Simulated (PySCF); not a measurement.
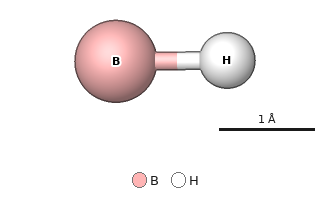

Fig. 1: The structure as given in the input (ball-and-stick view, seen on its broad side).

**Run report: BH, geometry relaxation (part 1 of 4)**

BH (borane(1)), SMILES [BH], computed with wB97M-V/def2-TZVPP, RKS (PySCF 2.14.0).

The geometry comes from this level: embedded from SMILES, force field.

The input (calc.py):
```python
from pyscf import gto, dft
from pyscf import df
from pyscf.geomopt.geometric_solver import kernel as optimise
from rdkit import Chem
from rdkit.Chem import AllChem

rd = Chem.AddHs(Chem.MolFromSmiles('[BH]'))
AllChem.EmbedMolecule(rd, randomSeed=128)
if AllChem.MMFFOptimizeMolecule(rd) < 0:
    AllChem.UFFOptimizeMolecule(rd)
xyz = rd.GetConformer().GetPositions()
geom = [(a.GetSymbol(), tuple(x)) for a, x in zip(rd.GetAtoms(), xyz)]
for s, x in geom:
    print('%-2s %12.6f %12.6f %12.6f' % (s, *x))

system = gto.M(
    atom=geom,
    max_memory=1860,
    basis='def2-tzvpp',
    spin=0,
    charge=0,
    verbose=4,
    cart=True,
)

calc0 = dft.RKS(system)
calc0.xc = 'wb97m-v'
calc0 = calc0.density_fit(auxbasis=df.aug_etb(system, beta=2.0))
calc0.nlcgrids.level = 1
converged, mol_eq = optimise(calc0, maxsteps=50, convergence_set='NWCHEM_LOOSE')
print('converged:', converged)
print(mol_eq.tostring())

calc0.reset(mol_eq)
system = mol_eq
calc0.kernel()
e_tot = calc0.e_tot
print('E(%s) = %.9f' % ('WB97M-V', e_tot))
```

Hardware: 1 thread of Intel Xeon (Granite Rapids), 128 GiB of memory available, shared host.

Run as:
```bash
OMP_NUM_THREADS=1 python calc.py
```

Output:
```
B      0.590558     0.000000     0.000000
H     -0.590558     0.000000     0.000000

PySCF version 2.14.0

[INPUT] num. atoms = 2
[INPUT] num. electrons = 6
[INPUT] charge = 0
[INPUT] spin (= nelec alpha-beta = 2S) = 0
[INPUT] symmetry False subgroup None
[INPUT] Mole.unit = angstrom
[INPUT] Cartesian GTO integrals (6d 10f)
[INPUT] Symbol           X                Y                Z      unit          X                Y                Z       unit  Magmom
[INPUT]  1 B      0.590558161783   0.000000000000   0.000000000000 AA    1.115993186396   0.000000000000   0.000000000000 Bohr   0.0
[INPUT]  2 H     -0.590558161783   0.000000000000   0.000000000000 AA   -1.115993186396   0.000000000000   0.000000000000 Bohr   0.0

nuclear repulsion = 2.24015704618597
number of shells = 17
number of NR pGTOs = 68
number of NR cGTOs = 51
basis = def2-tzvpp
ecp = {}
ETB for B: l = 0, exps = 0.121121189536 * 2^n , n = 0..14
ETB for B: l = 1, exps = 0.12511659090401772 * 2^n , n = 0..11
ETB for B: l = 2, exps = 0.129243787808 * 2^n , n = 0..8
ETB for B: l = 3, exps = 0.22680173620936855 * 2^n , n = 0..5
ETB for B: l = 4, exps = 0.398 * 2^n , n = 0..2
ETB for H: l = 0, exps = 0.20614482 * 2^n , n = 0..8
ETB for H: l = 1, exps = 0.39996047344706454 * 2^n , n = 0..5
ETB for H: l = 2, exps = 0.776 * 2^n , n = 0..2
Create scanner for <class 'pyscf.df.grad.rks.Gradients'>
Create scanner for <class 'pyscf.df.df_jk.DFRKS'>

#|     Arguments passed to driver run_optimizer():      |#
convergence_set           NWCHEM_LOOSE
customengine              <pyscf.geomopt.geometric_solver.PySCFEngine object>
maxiter                   50
----------------------------------------------------------
Custom engine selected.
Bonds will be generated from interatomic distances less than 1.20 times sum of covalent radii
6 internal coordinates being used (instead of 6 Cartesians)
Internal coordinate system (atoms numbered from 1):
Distance 1-2
Translation-X 1-2
Translation-Y 1-2
Translation-Z 1-2
Rotation-A 1-2
Rotation-B 1-2
Rotation-C 1-2
<class 'geometric.internal.Distance'> : 1
<class 'geometric.internal.TranslationX'> : 1
<class 'geometric.internal.TranslationY'> : 1
<class 'geometric.internal.TranslationZ'> : 1
<class 'geometric.internal.RotationA'> : 1
<class 'geometric.internal.RotationB'> : 1
<class 'geometric.internal.RotationC'> : 1
> ===== Optimization Info: ====
> Job type: Energy minimization
> Maximum number of optimization cycles: 50
> Initial / maximum trust radius (Angstrom): 0.100 / 0.300
> Convergence Criteria:
> Will converge when all 5 criteria are reached:
>  |Delta-E| < 1.00e-06
>  RMS-Grad  < 3.00e-03
>  Max-Grad  < 4.50e-03
>  RMS-Disp  < 3.60e-03
>  Max-Disp  < 5.40e-03
> === End Optimization Info ===

Geometry optimization cycle 1
Cartesian coordinates (Angstrom)
 Atom        New coordinates             dX        dY        dZ
   B   0.590558   0.000000   0.000000    0.000000  0.000000  0.000000
   H  -0.590558   0.000000   0.000000    0.000000  0.000000  0.000000

WARN: Mole.unit (angstrom) is changed to Bohr

New geometry
   1 B      0.590558161783   0.000000000000   0.000000000000 AA    1.115993186396   0.000000000000   0.000000000000 Bohr
   2 H     -0.590558161783   0.000000000000   0.000000000000 AA   -1.115993186396   0.000000000000   0.000000000000 Bohr

******** <class 'pyscf.scf.hf.DFRKS_Scanner'> ********
method = DFRKS_Scanner
initial guess = minao
damping factor = 0
level_shift factor = 0
DIIS = <class 'pyscf.scf.diis.CDIIS'>
diis_start_cycle = 1
diis_space = 8
diis_damp = 0
SCF conv_tol = 1e-09
SCF conv_tol_grad = None
SCF max_cycles = 50
direct_scf = False
XC library pyscf.dft.libxc version 7.0.0
    S. Lehtola, C. Steigemann, M. J.T. Oliveira, and M. A.L. Marques.,  SoftwareX 7, 1–5 (2018)
XC functionals = wb97m-v
radial grids:
    Treutler-Ahlrichs [JCP 102, 346 (1995); DOI:10.1063/1.469408] (M4) radial grids

becke partition: Becke, JCP 88, 2547 (1988); DOI:10.1063/1.454033
pruning grids: <function nwchem_prune>
grids dens level: 3
symmetrized grids: False
atomic radii adjust function: <function treutler_atomic_radii_adjust>
** Following is NLC and NLC Grids **
NLC functional = wb97m-v
radial grids:
    Treutler-Ahlrichs [JCP 102, 346 (1995); DOI:10.1063/1.469408] (M4) radial grids

becke partition: Becke, JCP 88, 2547 (1988); DOI:10.1063/1.454033
pruning grids: <function nwchem_prune>
grids dens level: 1
symmetrized grids: False
atomic radii adjust function: <function treutler_atomic_radii_adjust>
small_rho_cutoff = 0
Set gradient conv threshold to 3.16228e-05
Initial guess from minao.
tot grids = 23856
tot grids = 7656
******** <class 'pyscf.df.df.DF'> ********
auxbasis = {'B': [[0, [np.float64(1984.449569357824), 1]], [0, [np.float64(992.224784678912), 1]], [0, [np.float64(496.112392339456), 1]], [0, [np.float64(248.056196169728), 1]], [0, [np.float64(124.028098084864), 1]], [0, [np.float64(62.014049042432), 1]], [0, [np.float64(31.007024521216), 1]], [0, [np.float64(15.503512260608), 1]], [0, [np.float64(7.751756130304), 1]], [0, [np.float64(3.875878065152), 1]], [0, [np.float64(1.937939032576), 1]], [0, [np.float64(0.968969516288), 1]], [0, [np.float64(0.484484758144), 1]], [0, [np.float64(0.242242379072), 1]], [0, [np.float64(0.121121189536), 1]], [1, [np.float64(256.2387781714283), 1]], [1, [np.float64(128.11938908571415), 1]], [1, [np.float64(64.05969454285707), 1]], [1, [np.float64(32.02984727142854), 1]], [1, [np.float64(16.01492363571427), 1]], [1, [np.float64(8.007461817857134), 1]], [1, [np.float64(4.003730908928567), 1]], [1, [np.float64(2.0018654544642835), 1]], [1, [np.float64(1.0009327272321418), 1]], [1, [np.float64(0.5004663636160709), 1]], [1, [np.float64(0.25023318180803544), 1]], [1, [np.float64(0.12511659090401772), 1]], [2, [np.float64(33.086409678848), 1]], [2, [np.float64(16.543204839424), 1]], [2, [np.float64(8.271602419712), 1]], [2, [np.float64(4.135801209856), 1]], [2, [np.float64(2.067900604928), 1]], [2, [np.float64(1.033950302464), 1]], [2, [np.float64(0.516975151232), 1]], [2, [np.float64(0.258487575616), 1]], [2, [np.float64(0.129243787808), 1]], [3, [np.float64(7.257655558699794), 1]], [3, [np.float64(3.628827779349897), 1]], [3, [np.float64(1.8144138896749484), 1]], [3, [np.float64(0.9072069448374742), 1]], [3, [np.float64(0.4536034724187371), 1]], [3, [np.float64(0.22680173620936855), 1]], [4, [np.float64(1.592), 1]], [4, [np.float64(0.796), 1]], [4, [np.float64(0.398), 1]]], 'H': [[0, [np.float64(52.77307392), 1]], [0, [np.float64(26.38653696), 1]], [0, [np.float64(13.19326848), 1]], [0, [np.float64(6.59663424), 1]], [0, [np.float64(3.29831712), 1]], [0, [np.float64(1.64915856), 1]], [0, [np.float64(0.82457928), 1]], [0, [np.float64(0.41228964), 1]], [0, [np.float64(0.20614482), 1]], [1, [np.float64(12.798735150306065), 1]], [1, [np.float64(6.399367575153033), 1]], [1, [np.float64(3.1996837875765163), 1]], [1, [np.float64(1.5998418937882581), 1]], [1, [np.float64(0.7999209468941291), 1]], [1, [np.float64(0.39996047344706454), 1]], [2, [np.float64(3.104), 1]], [2, [np.float64(1.552), 1]], [2, [np.float64(0.776), 1]]]}
Create RSH-DF object <pyscf.df.df.DF object> for omega=0.3
******** <class 'pyscf.df.df.DF'> ********
auxbasis = auxmol.basis = {'B': [[0, [np.float64(1984.449569357824), 1]], [0, [np.float64(992.224784678912), 1]], [0, [np.float64(496.112392339456), 1]], [0, [np.float64(248.056196169728), 1]], [0, [np.float64(124.028098084864), 1]], [0, [np.float64(62.014049042432), 1]], [0, [np.float64(31.007024521216), 1]], [0, [np.float64(15.503512260608), 1]], [0, [np.float64(7.751756130304), 1]], [0, [np.float64(3.875878065152), 1]], [0, [np.float64(1.937939032576), 1]], [0, [np.float64(0.968969516288), 1]], [0, [np.float64(0.484484758144), 1]], [0, [np.float64(0.242242379072), 1]], [0, [np.float64(0.121121189536), 1]], [1, [np.float64(256.2387781714283), 1]], [1, [np.float64(128.11938908571415), 1]], [1, [np.float64(64.05969454285707), 1]], [1, [np.float64(32.02984727142854), 1]], [1, [np.float64(16.01492363571427), 1]], [1, [np.float64(8.007461817857134), 1]], [1, [np.float64(4.003730908928567), 1]], [1, [np.float64(2.0018654544642835), 1]], [1, [np.float64(1.0009327272321418), 1]], [1, [np.float64(0.5004663636160709), 1]], [1, [np.float64(0.25023318180803544), 1]], [1, [np.float64(0.12511659090401772), 1]], [2, [np.float64(33.086409678848), 1]], [2, [np.float64(16.543204839424), 1]], [2, [np.float64(8.271602419712), 1]], [2, [np.float64(4.135801209856), 1]], [2, [np.float64(2.067900604928), 1]], [2, [np.float64(1.033950302464), 1]], [2, [np.float64(0.516975151232), 1]], [2, [np.float64(0.258487575616), 1]], [2, [np.float64(0.129243787808), 1]], [3, [np.float64(7.257655558699794), 1]], [3, [np.float64(3.628827779349897), 1]], [3, [np.float64(1.8144138896749484), 1]], [3, [np.float64(0.9072069448374742), 1]], [3, [np.float64(0.4536034724187371), 1]], [3, [np.float64(0.22680173620936855), 1]], [4, [np.float64(1.592), 1]], [4, [np.float64(0.796), 1]], [4, [np.float64(0.398), 1]]], 'H': [[0, [np.float64(52.77307392), 1]], [0, [np.float64(26.38653696), 1]], [0, [np.float64(13.19326848), 1]], [0, [np.float64(6.59663424), 1]], [0, [np.float64(3.29831712), 1]], [0, [np.float64(1.64915856), 1]], [0, [np.float64(0.82457928), 1]], [0, [np.float64(0.41228964), 1]], [0, [np.float64(0.20614482), 1]], [1, [np.float64(12.798735150306065), 1]], [1, [np.float64(6.399367575153033), 1]], [1, [np.float64(3.1996837875765163), 1]], [1, [np.float64(1.5998418937882581), 1]], [1, [np.float64(0.7999209468941291), 1]], [1, [np.float64(0.39996047344706454), 1]], [2, [np.float64(3.104), 1]], [2, [np.float64(1.552), 1]], [2, [np.float64(0.776), 1]]]}
init E= -25.1291332493395
  HOMO = -0.192261413612922  LUMO = -0.037357454084843  gap/eV = 4.21515
cycle= 1 E= -25.2729360067005  delta_E= -0.144  |g|= 0.119  |ddm|= 0.897
  HOMO = -0.337928550442039  LUMO = -0.0227154940085158  gap/eV = 8.57738
cycle= 2 E= -25.278957168557  delta_E= -0.00602  |g|= 0.0276  |ddm|= 0.387
  HOMO = -0.323471146146306  LUMO = -0.00756454502427642  gap/eV = 8.59626
cycle= 3 E= -25.2792928515214  delta_E= -0.000336  |g|= 0.0068  |ddm|= 0.0794
  HOMO = -0.325523415408435  LUMO = -0.00871226653604547  gap/eV = 8.62087
cycle= 4 E= -25.2793345068101  delta_E= -4.17e-05  |g|= 0.0016  |ddm|= 0.0397
  HOMO = -0.325535030972111  LUMO = -0.00880950814039855  gap/eV = 8.61854
cycle= 5 E= -25.2793383105782  delta_E= -3.8e-06  |g|= 0.000315  |ddm|= 0.0107
  HOMO = -0.325532042181726  LUMO = -0.00881228915626929  gap/eV = 8.61838
cycle= 6 E= -25.2793384795426  delta_E= -1.69e-07  |g|= 3.48e-05  |ddm|= 0.00234
  HOMO = -0.32553907830103  LUMO = -0.00881593786690938  gap/eV = 8.61848
cycle= 7 E= -25.2793384812221  delta_E= -1.68e-09  |g|= 3.27e-06  |ddm|= 0.000302
  HOMO = -0.325538905277144  LUMO = -0.00881549272175513  gap/eV = 8.61848
cycle= 8 E= -25.2793384812316  delta_E= -9.51e-12  |g|= 5.39e-07  |ddm|= 2.84e-05
  HOMO = -0.325538915278205  LUMO = -0.00881548151231677  gap/eV = 8.61848
Extra cycle  E= -25.2793384812318  delta_E= -2.42e-13  |g|= 1.6e-07  |ddm|= 4.98e-06
converged SCF energy = -25.2793384812318

******** <class 'pyscf.grad.rhf.Gradients_Scanner'> for <class 'pyscf.scf.hf.DFRKS_Scanner'> ********
unit = Eh/Bohr
grid_response = False
--------------- DFRKS_Scanner gradients ---------------
         x                y                z
0 B    -0.0205434948     0.0000000000    -0.0000000000
1 H     0.0205477748    -0.0000000000     0.0000000000
----------------------------------------------
cycle 1: E = -25.2793384812  dE = -25.2793  norm(grad) = 0.0290559
Step    0 : Gradient = 2.055e-02/2.055e-02 (rms/max) Energy = -25.2793384812
Hessian Eigenvalues: 5.00000e-02 5.00000e-02 5.00000e-02 ... 5.00000e-02 5.00000e-02 2.60967e-01

Geometry optimization cycle 2
Cartesian coordinates (Angstrom)
 Atom        New coordinates             dX        dY        dZ
   B   0.611344  -0.000000   0.000000    0.020785 -0.000000  0.000000
   H  -0.611434   0.000000  -0.000000   -0.020876  0.000000 -0.000000
New geometry
   1 B      0.611343651958  -0.000000000000   0.000000000000 AA    1.155272070191  -0.000000000000   0.000000000000 Bohr
   2 H     -0.611434248883   0.000000000000  -0.000000000000 AA   -1.155443273568   0.000000000000  -0.000000000000 Bohr

******** <class 'pyscf.scf.hf.DFRKS_Scanner'> ********
method = DFRKS_Scanner
initial guess = minao
damping factor = 0
level_shift factor = 0
DIIS = <class 'pyscf.scf.diis.CDIIS'>
diis_start_cycle = 1
diis_space = 8
diis_damp = 0
SCF conv_tol = 1e-09
SCF conv_tol_grad = None
SCF max_cycles = 50
direct_scf = False
XC library pyscf.dft.libxc version 7.0.0
    S. Lehtola, C. Steigemann, M. J.T. Oliveira, and M. A.L. Marques.,  SoftwareX 7, 1–5 (2018)
XC functionals = wb97m-v
radial grids:
    Treutler-Ahlrichs [JCP 102, 346 (1995); DOI:10.1063/1.469408] (M4) radial grids

becke partition: Becke, JCP 88, 2547 (1988); DOI:10.1063/1.454033
pruning grids: <function nwchem_prune>
grids dens level: 3
symmetrized grids: False
atomic radii adjust function: <function treutler_atomic_radii_adjust>
** Following is NLC and NLC Grids **
NLC functional = wb97m-v
radial grids:
    Treutler-Ahlrichs [JCP 102, 346 (1995); DOI:10.1063/1.469408] (M4) radial grids
```

The PySCF run behind this (2 atoms in its input) took 13 s (wall time) on one thread of Intel Xeon 6975P-C (Granite Rapids). The machine was shared, so the time is rough.
